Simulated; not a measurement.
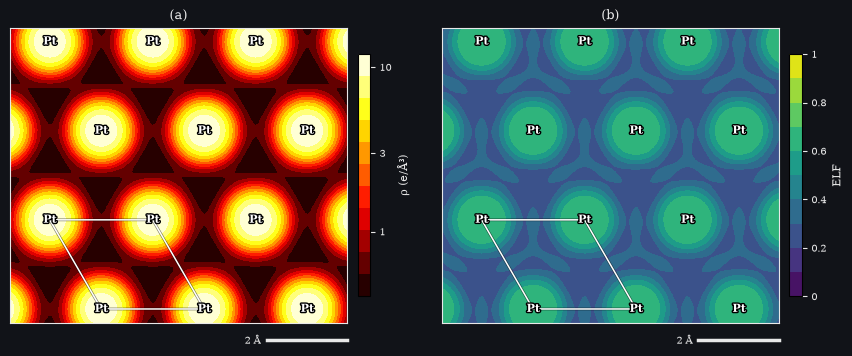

Pt. (a) valence charge density (pseudo); (b) electron localisation function on the (001) plane of the conventional cell.

Space group P6₃/mmc; a structure from a database of computed crystals, not necessarily the ambient phase; computed pressure about 58 GPa in this cell.

Theory: DFT PBE, scalar-relativistic, plane waves, PAW.

The density is the valence pseudo-density of a PAW calculation; it isn't the true density close to the nuclei.

Read the bonding off the picture.

The section cuts through Pt sites. Pt–Pt (2.57 Å): ρ at the midpoint is about 0.56 e/Å³; the ELF is about 0.30 at the midpoint (no shared electron pair shows on this line). Between the atoms the lowest density in this plane is 0.4 e/Å³. The features right at Pt lie inside the PAW spheres, where the map follows smoothed inner orbitals and isn't to be read closely.

Does the calculation give a band gap?

It is metallic or semimetallic at this level of theory: no gap opens.

The PBE single point behind this (2 atoms in its input) took 3.5 s (wall time) on one thread of Intel Xeon 6975P-C (Granite Rapids), with a peak memory of 0.41 GiB. The host was shared with other jobs. The program was a development build.
